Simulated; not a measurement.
# Magnetic order in a calculation of EuIrGe₃

EuIrGe₃ (space group I4mm, No. 107). Collinear spins, PBEsol+U. Red arrows stand for moments up, blue ones for moments down; the arrows' direction in space is only a way to draw them. Other atoms are drawn small. Thin lines mark a cell that repeats in the calculation.

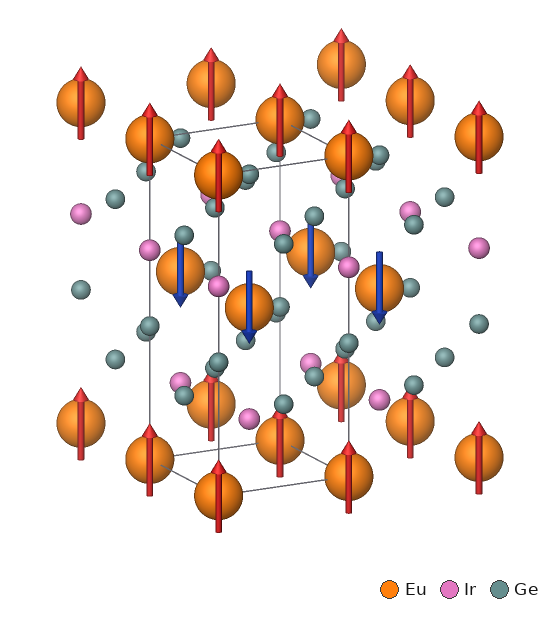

The Eu atoms carry 6.91 μB each, as the program attributes them to the atoms. Counted once each, as many moments point up as down, so the order is antiferromagnetic; the picture shows some atoms more than once. Seen from any one Eu atom, all four Eu at 4.47 Å are parallel; all eight Eu at 5.97 Å are antiparallel; all four Eu at 6.32 Å are parallel. One run doesn't tell whether another order has a lower energy.

Cost of the run (SCF, PBEsol+U, spin-polarised, EuGe3Ir, 10 atoms, k-mesh 6×12×12, cutoff 420 eV): 1.9 min of wall time on 4 threads of Arm Neoverse V2, shared host.
